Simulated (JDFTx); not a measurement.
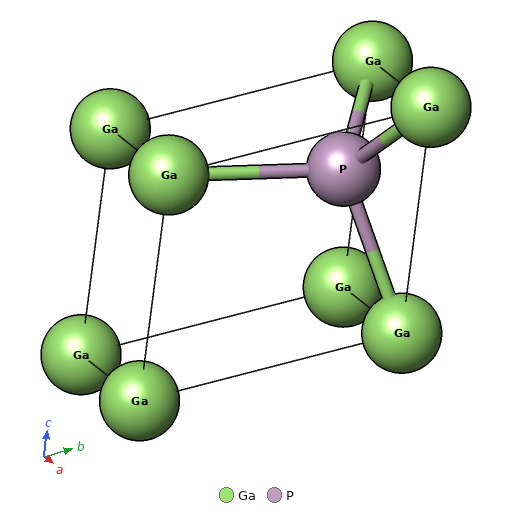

System: GaP, space group F-43m (No. 216). The picture shows the cell.

Structure:
```xyz
2
Lattice="0.0000 2.7199 2.7199 2.7199 0.0000 2.7199 2.7199 2.7199 0.0000" Properties=species:S:1:pos:R:3 pbc="T T T"
Ga    0.0000    0.0000    0.0000
P     4.0799    4.0799    4.0799
```

Method: plane-wave DFT, no spin polarisation; elastic constants in Voigt order on the axes of the given cell (JDFTx 1.7.0 (patched build)). Level: PBEsol.

| setting | value |
| --- | --- |
| k mesh | 6×6×6 |
| occupations | Fermi–Dirac |
| smearing width | 0.05 eV |
| potentials | PseudoDojo SR PBEsol 0.4.1 standard |
| wave cutoff | 1088 eV |
| density cutoff | 8708 eV |

Describe the result: the sound velocities against the direction of travel in the xz plane, from the elastic constants and the density.

Along x the longitudinal wave runs at 5.69 km/s and the transverse ones at 4.02 and 4.02 km/s, the same along y and z; along x + y they run at 6.29, 4.02 and 3.00 km/s (density 4.16 g/cm³). Over all directions E runs from 98 to 159 GPa, a ratio of 1.63. E is 98 GPa along x, y and z alike, and 159 GPa along the body diagonal x + y + z. The Hill averages are K = 85 GPa and G = 53 GPa; K/G = 1.60.

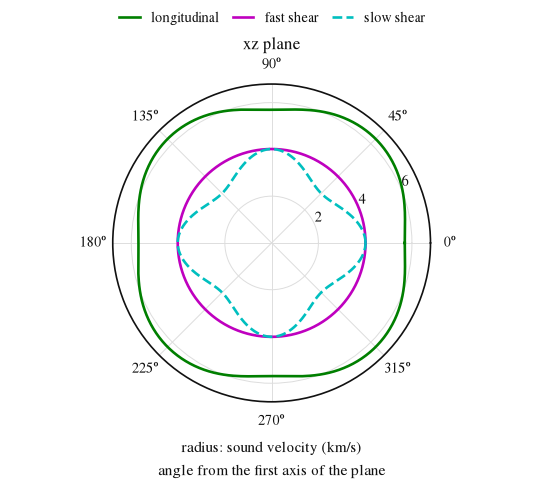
